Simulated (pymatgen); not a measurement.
# PbF₂: X-ray and neutron lines compared

PbF₂ in the orthorhombic space group Pnma, with a = 6.427 Å, b = 3.891 Å and c = 7.636 Å. The two patterns below are simulations from the same structure, for Cu Kα radiation (1.5418 Å) and neutrons of 1.622 Å (without magnetic scattering). The axis d doesn’t depend on the wavelength, so lines of the same planes stand at the same place.

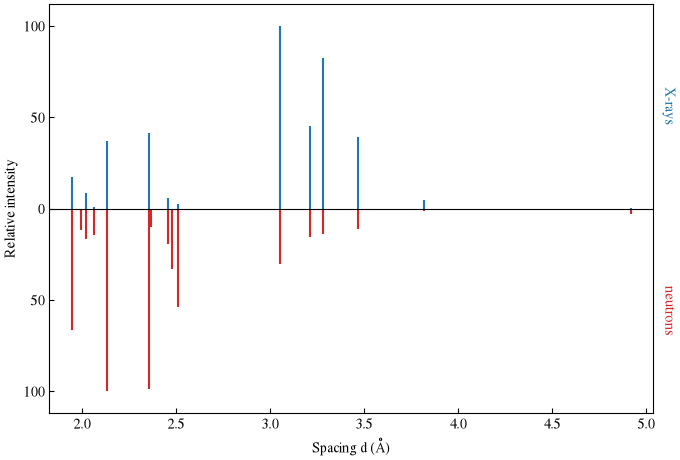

In the range that both cover, (111) (d = 3.051 Å) is the strongest line with X-rays and (013) (d = 2.130 Å) with neutrons. (013) goes from 37 % with X-rays to 100 % with neutrons. (111) goes from 100 % with X-rays to 30 % with neutrons. X-rays scatter from electrons, so Pb with 82 of them outweighs F with 9, and the atoms' scattering falls off towards small d. Neutrons scatter from nuclei, without such a fall-off, and with scattering lengths that have nothing to do with the number of electrons: 9.4 fm for Pb and 5.7 fm for F. The X-ray pattern was computed with B factors of 0.3 to 0.7 Å², the neutron pattern with B factors of 0.5 to 0.8 Å². Both patterns are scaled to their strongest line in the range shown; lines under about 0.5 % are missing.

Measured cost of the runs behind these results (pymatgen, PbF2), all on 1 thread of Arm Neoverse V1, shared host:

| run | wall time |
| --- | --- |
| X-ray powder pattern | 1.5 s |
| neutron powder pattern | 1.5 s |
